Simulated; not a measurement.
# Bi2Se3 (R-3m): converging the G0W0 gap

How do accuracy and time trade against each other in G0W0 on Bi2Se3 (R-3m)?

Program: an electronic-structure code. Level of theory: G0W0 on PBE, plane waves, PAW. Results are calculated unless marked as measured.

### Step 1. The starting structure

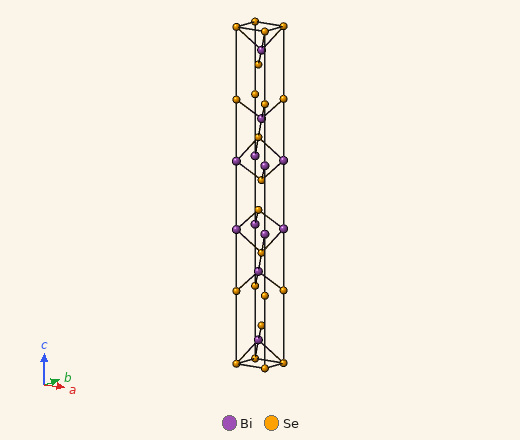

Start, viewed slightly off an axis; bismuth purple, selenium orange. This picture shows the conventional cell, with its axes. Bonds to atoms that aren't drawn are left out. Some periodic images of atoms are drawn too.

Coordinates:

```cif
data_structure
_symmetry_space_group_name_H-M 'P 1'
_symmetry_Int_Tables_number 1
_cell_length_a 10.2655
_cell_length_b 10.2655
_cell_length_c 10.2655
_cell_angle_alpha 23.559
_cell_angle_beta 23.559
_cell_angle_gamma 23.559
_cell_volume 151.78
loop_
_atom_site_label
_atom_site_type_symbol
_atom_site_fract_x
_atom_site_fract_y
_atom_site_fract_z
_atom_site_occupancy
Bi1 Bi 0.39843 0.39843 0.39843 1
Bi2 Bi 0.60157 0.60157 0.60157 1
Se3 Se 0.00000 0.00000 0.00000 1
Se4 Se 0.21571 0.21571 0.21571 1
Se5 Se 0.78429 0.78429 0.78429 1
```

The cell and positions are those that the Materials Project relaxed with its own functionals (PBE, PBE+U or r2SCAN), kept fixed. Spin-orbit coupling is left out unless a step names it. The default PAW set here is soft_2. Its files were made with PBE.

### Step 2. 172 empty bands, screening to 63 eV

Now the one-shot GW correction: screening in the RPA, then the self-energy of the levels asked for.

input.yaml reads:

```yaml
crystal:
  lattice:
    - [2.0956832629, 1.209943296, 9.9762290674]
    - [-2.0956832629, 1.209943296, 9.9762290674]
    - [0.0, -2.419886592, 9.9762290674]
  atoms:
    - { symbol: Bi, position: [0.398435, 0.398435, 0.398435] }
    - { symbol: Bi, position: [0.601565, 0.601565, 0.601565] }
    - { symbol: Se, position: [0.0, 0.0, 0.0] }
    - { symbol: Se, position: [0.215715, 0.215715, 0.215715] }
    - { symbol: Se, position: [0.784285, 0.784285, 0.784285] }
kpoints:
  mp_grid: { grid: [6, 6, 6] }
hamiltonian:
  xc: pbe
scf:
  occupations: { method: fixed }
gw:
  n_empty_bands: 172
  ecut_chi: 63
  qp_bands: [v2, c2]
  qp_kpoints: band_edges
  screening: { model: contour_deformation }
```

The run is started by

```console
$ dft run input.yaml --threads 3 --pin off --max-ram 92160MiB --backend cuda --events-out ev --progress --plain --runs-dir out --devices 1 --max-vram 13GiB  # rebuilt from the run's record
```

Numbers of over 12 decimals in the logs are rounded to 6 here.

Log:

```text
GPUs: using 1 of 1 available (devices: 1).
Engine: dft, x86_64-unknown-linux-gnu
Pseudopotentials: kind: paw
Pseudopotential: Bi, paw, valence charge 15, recommended cutoff 420 eV (normal), Bi.paw
Pseudopotential: Se, paw, valence charge 16, recommended cutoff 420 eV (normal), Se.paw
Functional definition: PBE
  parameter kappa = 0.804
  parameter beta = 0.066725
  exchange = pbe_x(kappa = kappa, mu = beta*pi^2/3)
  correlation = pbe_c(beta = beta)
device memory: the entry about to start is reckoned to put 3.8 GiB on a device that reports 41.1 GiB free (of which the cap on the GPU budget leaves the run 13.0 GiB)
GPU FFT provider: cuFFT
GPU libraries: cuBLAS 13.8.2, cuFFT 12.4.0, cuSOLVER 12.3.4
Crystal: 5 atoms, lattice volume = 151.778 Å³
Basis set: ecut = 420 eV, 2901 PW (Γ)
Bands: 47, of which v1, the nominal top of the filled ones, is band 39 counted from 1 (38 counted from 0)
Symmetry: 12 space group operations
Space group: R-3m (ITA 166), of the structure as read, at distance tolerance 5.3e-5 Å
k-points: 32 of 216
Non-local potential: Bi, projectors of the file, l = 0: 2, l = 1: 2, l = 2: 2, l = 3: 2
Non-local potential: Se, projectors of the file, l = 0: 2, l = 1: 2, l = 2: 3, l = 3: 1
PAW form: soft (Blöchl's): semilocal exchange-correlation on the pseudo side does not see the compensation charge
PAW one-centre angular grid: Bi, 590 points (default); XC on 64 Gauss nodes
PAW one-centre angular grid: Se, 590 points (default); XC on 64 Gauss nodes
Initial density: superposition of atomic densities (neutral atoms: chi_scale 0, normalization atom), corrected by the library's trained network
Initial wavefunctions: pseudopotential atomic-orbital guess
GPU buffer pool allocated for 373248 grid points (all kernels)
GPU transforms: local potential and band sums: pruned to the plane-wave sphere, on 72×72×72
Functional: x = pbe(κ = 0.804, μ = 0.219515), c = pbe(β = 0.066725)
SCF iter   1: F=—  HF=-41202.284695 eV  |F-HF|=—  |Δ(HF+E_count)|=         —  Δρ=1.16e-3  dr2=3.62e-3  ethr=1.77e-3  ⟨swp⟩=5.0  Hψ=5096  notcnv=0  defer=178
preconditioner: auto → Resta (q_TF=auto, 2.442 Å⁻¹)  ε∞=4.0  [insulator: Δε(μ)=0.433 eV  Ē_g=9.185 eV  n_scr=42 (ndim 8)  ℏωp=15.9 eV  f_vac=0.065  ε∞_Penn≈4.0]
SCF iter   2: F=—  HF=-41202.284459 eV  |F-HF|=—  |Δ(HF+E_count)|=   2.36e-4  Δρ=5.79e-4  dr2=6.61e-4  ethr=4.64e-6  ⟨swp⟩=2.4  Hψ=3108  notcnv=0  defer=188
SCF iter   3: F=—  HF=-41202.284634 eV  |F-HF|=—  |Δ(HF+E_count)|=   1.75e-4  Δρ=2.85e-4  dr2=2.04e-4  ethr=8.48e-7  ⟨swp⟩=2.0  Hψ=1714  notcnv=0  defer=188
SCF iter   4: F=—  HF=-41202.284731 eV  |F-HF|=—  |Δ(HF+E_count)|=   9.72e-5  Δρ=9.79e-5  dr2=2.62e-5  ethr=2.61e-7  ⟨swp⟩=2.8  Hψ=2390  notcnv=0  defer=166
SCF iter   5: F=—  HF=-41202.284749 eV  |F-HF|=—  |Δ(HF+E_count)|=   1.75e-5  Δρ=3.44e-5  dr2=2.96e-6  ethr=3.36e-8  ⟨swp⟩=2.0  Hψ=2624  notcnv=0  defer=128
SCF iter   6: F=—  HF=-41202.284751 eV  |F-HF|=—  |Δ(HF+E_count)|=   2.01e-6  Δρ=1.52e-5  dr2=5.77e-7  ethr=3.80e-9  ⟨swp⟩=2.0  Hψ=2624  notcnv=0  defer=128
SCF iter   7: F=-41202.284752 eV  HF=-41202.284752 eV  |F-HF|=2.16e-8  |Δ(HF+E_count)|=   6.55e-7  Δρ=5.33e-6  dr2=6.24e-8  ethr=1.28e-10  ⟨swp⟩=10.0  Hψ=7412  notcnv=0
SCF 1 converged in 7 iterations: F = -41202.284752 eV  dr2 = 6.24e-8
  greatest PAW one-centre occupation: 1.000 electrons in one spin orbital (limit 2), on the Se atom at site 4 (counted from 0), in its partial waves of l = 2
device memory: the entry about to start is reckoned to put 3.8 GiB (of the 4.1 GiB reckoned in all, the device holds 0.3 GiB already) on a device that reports 41.6 GiB free (of which the cap on the GPU budget leaves the run 12.7 GiB)
NSCF: frozen V_eff on 32 k-points, pencils in batches of 32, up to order 188
the band table was solved once the SCF had ended and its energy, with any forces and stress, was formed, with the checks that follow a solve (6382 applications of the Hamiltonian). They found nothing against the state; the energy, forces and stress were not computed again (output.eigenvalues in the input reference)
device memory: the entry about to start is reckoned to put 4.4 GiB on a device that reports 41.4 GiB free (of which the cap on the GPU budget leaves the run 13.0 GiB)
NSCF: frozen V_eff on 32 k-points
G₀W₀ screening: q 1/32
[... further progress lines ...]
device memory: the entry about to start is reckoned to put 1.4 GiB on a device that reports 57.3 GiB free (of which the cap on the GPU budget leaves the run 13.0 GiB)
NSCF: frozen V_eff on 1 k-points
device memory: the entry about to start is reckoned to put 1.4 GiB on a device that reports 57.3 GiB free (of which the cap on the GPU budget leaves the run 13.0 GiB)
NSCF: frozen V_eff on 1 k-points
device memory: the entry about to start is reckoned to put 1.4 GiB on a device that reports 57.3 GiB free (of which the cap on the GPU budget leaves the run 13.0 GiB)
NSCF: frozen V_eff on 1 k-points
SCF converged after 7 iterations
Free energy (F): -41202.284752 eV
Harris-Foulkes:  -41202.284752 eV  (|F-HF|=2.16e-8)
Internal energy: -41202.284752 eV  (E = F + TS)
E sigma→0 (E₀):  -41202.284752 eV
Fermi energy:    7.875448 eV
--- Per-component energies (eV) ---
  E_band       = -1409.190287
  E_kinetic    = 954.840554
  E_local      = -10860.073018  (includes V_loc(G=0)·N_el)
  E_nonlocal   = -663.280417
  E_hartree    = 4828.663511
  E_xc         = -615.464068
  E_vxc        = -582.783231  (∫ρ·V_xc dr)
  E_paw        = -27059.392208  (= ΣΔE_a)
  E_vpaw       = 84.777172  (= ΣTr[D̂ρ^β])
  E_aug_tail   = -0.002608  (compensation charges beyond the density's cutoff)
  E_ewald      = -7787.576498
  E_smearing   = -0.000000  (= −TS)
  E_closure    = 0.000000  (closes the sum)
  Σ components = -41202.284752   (vs F -41202.284752, Δ=0.00e0)
--- Band table (eV; the first three rows and the last of 32) ---
  k-point 0: bands = [... 35 lower, 6.4116, 6.9281, 6.9281, 7.8754, 8.3139, 9.5518, 9.5518, 10.1543, ... 4 higher]
  k-point 1: bands = [... 35 lower, 6.8350, 6.8932, 7.0242, 7.3759, 9.3294, 9.8417, 10.0751, 10.2382, ... 4 higher]
  k-point 2: bands = [... 35 lower, 5.8698, 6.6944, 6.8973, 7.4194, 9.1078, 10.1953, 10.3873, 11.0504, ... 4 higher]
  k-point 31: bands = [... 35 lower, 6.6326, 6.8312, 6.8312, 7.5356, 8.5857, 9.7223, 9.7223, 10.0863, ... 4 higher]
--- G₀W₀: contour deformation, 7 samples at zero and on the imaginary axis and 2 off it, 216 q-points, 172 empty bands' worth ---
  eigenvalues of the whole cell's RPA ε∞ on this k-mesh (on a slab, of 1 + 4πα/V) = 12.4233, 18.7257, 18.7257; static W/v taken at q = 0 is 0.033383
  bands read: the sum over 211 bands ends inside a degenerate multiplet in 1 slot, whose members it reads at an even weight; the widest, k=13: bands 211 to 212 (counted from 1) at 1/2 each
  gw.qp_kpoints: band_edges: 19 of 32 stored k-points solved, in 1 pass; an edge of the gap read off the rows below is read off those points alone
    valence top: of the k-points left out ik 11 came nearest to being solved in a further pass, in band 39 (counted from 1, as in the quasiparticle table): it holds the edge there only if its correction is more favourable than any solved in that band by at least 0.553 eV; those differ by 0.089 eV
    conduction bottom: of the k-points left out ik 16 came nearest to being solved in a further pass, in band 40 (counted from 1, as in the quasiparticle table): it holds the edge there only if its correction is more favourable than any solved in that band by at least 0.819 eV; those differ by 0.085 eV
  `?` marks the rows in doubt; gw_qp.tsv's column doubts and the gw_qp event give each row's grounds
    ik  band        ε_KS         Σx   Σc(E_QP)       V_xc       Z   E_QP_lin       E_QP  E_QP is
     0    38      6.9281   -16.8841     1.9892   -14.7600  0.7290     6.7929     6.7932  root
     0    39      7.8754   -16.2991     1.0139   -15.2887  0.7421     7.8790     7.8790  root
     0    40      8.3139    -9.6924    -2.7125   -12.6182  0.7797     8.5273     8.5272  root
     0    41      9.5518   -10.0092    -2.9827   -13.2791  0.7636     9.8397     9.8389  root
     1    38      7.0242   -15.6870     1.4204   -14.1848  0.7318     6.9427     6.9424  root
     1    39      7.3759   -16.7287     1.5913   -15.0830  0.7344     7.3215     7.3216  root
     1    40      9.3294   -10.3187    -2.9626   -13.5674  0.7555     9.6208     9.6154  root
     1    41      9.8417   -10.0671    -3.1414   -13.5194  0.7599    10.1556    10.1527  root
     2    38      6.8973   -16.9178     2.0600   -14.7201  0.7272     6.7593     6.7597  root
     2    39      7.4194   -16.3602     1.3846   -14.9204  0.7394     7.3642     7.3643  root
     2    40      9.1078    -9.7814    -2.9123   -12.9398  0.7659     9.3579     9.3539  root
     2    41     10.1953   -10.2346    -3.1778   -13.7421  0.7522    10.5285    10.5250  root
     3    38      6.8646   -16.8942     2.0604   -14.6891  0.7276     6.7195     6.7199  root
     3    39      7.3716   -16.3680     1.4055   -14.8934  0.7406     7.3024     7.3025  root
     3    40      8.9875    -9.6100    -2.8881   -12.7390  0.7714     9.2285     9.2283  root
     3    41     10.1136   -10.0987    -3.1203   -13.5367  0.7559    10.4317    10.4313  root
     4    38      7.2583   -15.6699     1.2236   -14.3853  0.7318     7.1974     7.1973  root
     4    39      7.4351   -16.7807     1.6183   -15.1080  0.7340     7.3807     7.3808  root
     4    40      9.2688   -10.5839    -2.8576   -13.7330  0.7576     9.5582     9.5603  root
     4    41      9.7488   -10.2252    -3.0589   -13.6038  0.7620    10.0682    10.0685  root
     5    38      7.3509   -16.6966     1.6165   -15.0092  0.7356     7.2800     7.2802  root
     5    39      7.3820   -16.4777     1.4943   -14.9217  0.7391     7.3202     7.3203  root
     5    40      9.5297    -9.9323    -3.0494   -13.2650  0.7645     9.8158     9.8130  root
     5    41      9.8079   -10.3833    -3.0412   -13.7490  0.7563    10.1337    10.1324  root ?
     8    38      7.4055   -16.3332     1.4575   -14.8125  0.7400     7.3422     7.3423  root
[...]
8    41      9.7707   -10.4838    -3.0044   -13.8163  0.7569    10.0993    10.0988  root ?
[...]
15    41     10.1190   -10.2266    -3.1300   -13.6858  0.7551    10.4485    10.4481  root ?
[...]
27    41      9.9323   -10.2533    -3.1048   -13.6808  0.7565    10.2570    10.2550  root ?
[...]
29    38      7.1504   -16.1382     1.5005   -14.5583  0.7344     7.0710     7.0711  root
    29    39      7.7224   -16.5441     1.2997   -15.2237  0.7405     7.7018     7.7018  root
    29    40      8.9612   -10.0371    -2.8676   -13.1753  0.7723     9.2320     9.2318  root
    29    41      9.8812   -10.2730    -3.0624   -13.6563  0.7584    10.2030    10.2022  root
    31    38      6.8312   -16.8147     2.0545   -14.6189  0.7264     6.6894     6.6900  root
    31    39      7.5356   -16.0932     1.2551   -14.7989  0.7379     7.4964     7.4965  root
    31    40      8.5857   -10.1499    -2.6902   -13.0673  0.7629     8.8145     8.8129  root
    31    41      9.7223   -10.1790    -3.0522   -13.5312  0.7575    10.0255    10.0223  root
```

The job ended after 2.3 min (1 × NVIDIA H100 80GB HBM3 (shared by 6 runs) with 3 threads of AMD EPYC 7R13 (Zen 3), shared host; peak memory 1.8 GiB; 3.8 min of CPU time).

Reading the cycles: dr2 is the Hartree energy of the density residual (eV), the measure of convergence; HF is the Harris–Foulkes estimate of the energy, which meets the free energy F at convergence.

This step gave:

```
bands summed                                 : 211
RPA ε∞ on this mesh (eigenvalues)            : 12.42, 18.73, 18.73
plane waves in the screening matrix          : 181
q-points in the mesh                         : 216
G0W0 gap on the mesh                         : 0.6482 eV
k of the valence top                         : 0, 0, 0
k of the conduction bottom                   : 0, 0, 0
starting gap on the mesh                     : 0.4384 eV
Z at the valence top                         : 0.7421
Z at the conduction bottom                   : 0.7797
least direct G0W0 gap on the computed points : 0.6482 eV
```

The gap on the mesh goes from 0.44 eV to 0.65 eV, a correction of +0.21 eV. Between the two edge states, bare exchange in place of the xc potential would open the gap by 3.94 eV, and correlation takes back 3.73 eV.

### Step 3. 487 empty bands, screening to 126 eV

Another rung: the empty bands reach about as high as the screening cutoff, so the two stay in balance.

Edit input.yaml of step 2 so:

```diff
@@ -18,4 +18,4 @@
 gw:
-  n_empty_bands: 172
-  ecut_chi: 63
+  n_empty_bands: 487
+  ecut_chi: 126
   qp_bands: [v2, c2]
```

Log:

```text
GPUs: using 1 of 1 available (devices: 1).
[...]
GPU FFT provider: cuFFT
GPU libraries: cuBLAS 13.8.2, cuFFT 12.4.0, cuSOLVER 12.3.4
Crystal: 5 atoms, lattice volume = 151.778 Å³
Basis set: ecut = 420 eV, 2901 PW (Γ)
Bands: 47, of which v1, the nominal top of the filled ones, is band 39 counted from 1 (38 counted from 0)
Symmetry: 12 space group operations
[...]
k-points: 32 of 216
[...]
GPU buffer pool allocated for 373248 grid points (all kernels)
[...]
SCF iter   1: F=—  HF=-41202.284695 eV  |F-HF|=—  |Δ(HF+E_count)|=         —  Δρ=1.16e-3  dr2=3.62e-3  ethr=1.77e-3  ⟨swp⟩=5.0  Hψ=5096  notcnv=0  defer=178
[...]
SCF iter   7: F=-41202.284752 eV  HF=-41202.284752 eV  |F-HF|=2.16e-8  |Δ(HF+E_count)|=   6.55e-7  Δρ=5.33e-6  dr2=6.24e-8  ethr=1.28e-10  ⟨swp⟩=10.0  Hψ=7412  notcnv=0
SCF 1 converged in 7 iterations: F = -41202.284752 eV  dr2 = 6.24e-8
[...]
NSCF: frozen V_eff on 32 k-points, pencils in batches of 32, up to order 188
[...]
NSCF: frozen V_eff on 32 k-points
G₀W₀ screening: q 1/32
[... further progress lines ...]
[...]
SCF converged after 7 iterations
Free energy (F): -41202.284752 eV
[...]
Internal energy: -41202.284752 eV  (E = F + TS)
E sigma→0 (E₀):  -41202.284752 eV
Fermi energy:    7.875448 eV
[...]
--- Band table (eV; the first three rows and the last of 32) ---
  k-point 0: bands = [... 35 lower, 6.4116, 6.9281, 6.9281, 7.8754, 8.3139, 9.5518, 9.5518, 10.1543, ... 4 higher]
[...]
1    39      7.3759   -16.7287     1.2069   -15.0830  0.7308     6.9600     6.9371  root ?
     1    40      9.3294   -10.3187    -3.2682   -13.5674  0.7531     9.3098     9.3098  root
     1    41      9.8417   -10.0671    -3.4547   -13.5194  0.7574     9.8393     9.8393  root
     2    38      6.8973   -16.9178     1.7501   -14.7201  0.7238     6.4276     6.4497  root
     2    39      7.4194   -16.3602     1.0010   -14.9204  0.7359     7.0034     6.9806  root ?
     2    40      9.1078    -9.7814    -3.1968   -12.9398  0.7639     9.0695     9.0694  root
[...]
3    39      7.3716   -16.3680     1.0351   -14.8934  0.7371     6.9460     6.9321  root ?
[...]
4    38      7.2583   -15.6699     0.8757   -14.3853  0.7284     6.8648     6.8493  root ?
     4    39      7.4351   -16.7807     1.2345   -15.1080  0.7303     7.0189     6.9969  root ?
[...]
5    38      7.3509   -16.6966     1.2472   -15.0092  0.7320     6.9234     6.9109  root ?
     5    39      7.3820   -16.4777     1.1171   -14.9217  0.7356     6.9610     6.9430  root ?
[...]
27    39      7.6617   -16.7342     0.9885   -15.3377  0.7351     7.2658     7.2537  root ?
[...]
28    39      7.4387   -15.9450     0.8473   -14.6610  0.7398     7.0343     7.0020  root ?
[...]
29    38      7.1504   -16.1382     1.1408   -14.5583  0.7312     6.7316     6.7114  root ?
[...]
29    41      9.8812   -10.2730    -3.3784   -13.6563  0.7563     9.8861     9.8861  root
    31    38      6.8312   -16.8147     1.7480   -14.6189  0.7229     6.3638     6.3834  root
    31    39      7.5356   -16.0932     0.8931   -14.7989  0.7347     7.1469     7.1345  root ?
    31    40      8.5857   -10.1499    -2.9809   -13.0673  0.7609     8.5223     8.5222  root
    31    41      9.7223   -10.1790    -3.3589   -13.5312  0.7555     9.7156     9.7156  root
```

It took 8.2 min on 1 × NVIDIA H100 80GB HBM3 (shared by 6 runs) with 3 threads; peak memory 3.7 GiB; 15 min of CPU time.

Numbers from this step:

```
bands summed                                 : 526
RPA ε∞ on this mesh (eigenvalues)            : 12.41, 18.60, 18.60
plane waves in the screening matrix          : 475
q-points in the mesh                         : 216
G0W0 gap on the mesh                         : 0.7471 eV
k of the valence top                         : 0, 0, 0
k of the conduction bottom                   : 0, 0, 0
starting gap on the mesh                     : 0.4384 eV
Z at the valence top                         : 0.7382
Z at the conduction bottom                   : 0.7784
least direct G0W0 gap on the computed points : 0.7471 eV
```

Against the run with 6×6×6 mesh, 172 empty bands, screening to 63 eV, the gap moves by +0.10 eV.

(Part 1 of 2 ends here.)

[Paths, hosts, dates, memory and timing lines, banners, echoed tables and standing remarks are left out of the program output.]

[Logs are printed without paths, hosts, clocks, repeated set-up lines and the standing remarks that a program may print on its own settings, such as how far it seeks lower states.]

[Runs of the session that timed out or met a known fault of the program may be left out.]

[Cells called generated may have been cut or substituted from an entry of the Crystallography Open Database or the Materials Project.]

[Hosts, paths, dates, database ids (printed as entryN), source tags and the programs' standing remarks are cut or masked in the printed files.]
